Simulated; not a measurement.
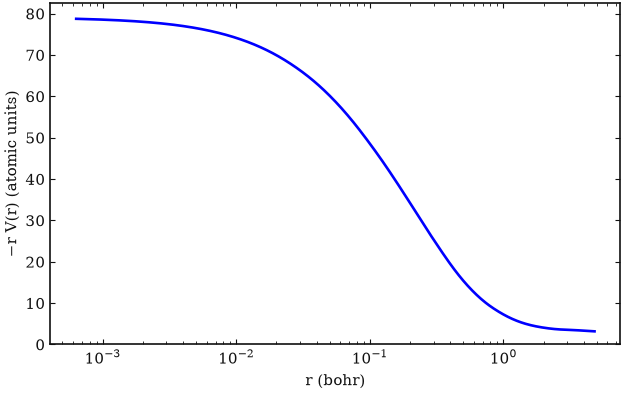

System: Au³⁺ (Z = 79, 76 electrons), configuration [Xe] 4f14 5d8 (high spin). Computed with the in-house radial solver: scalar-relativistic Kohn-Sham, PBE, spin-polarised, spherical densities, point nucleus.

The plot shows the screened charge −r V(r) of the Kohn-Sham potential of spin up.

Q: Read the plot.

Answer: Close to the nucleus it reaches 78.7, near the nuclear charge 79. It falls through 41, midway between the nuclear and the ionic charge, at r = 0.15 bohr, and stands at 3.17 at the end of the plot (r = 4.8 bohr); the net charge is +3. The exact potential would level off one unit above the net charge.

The run behind this took 0.3 s on one thread of Arm Neoverse V2. The host was shared with other jobs, which can slow a run.
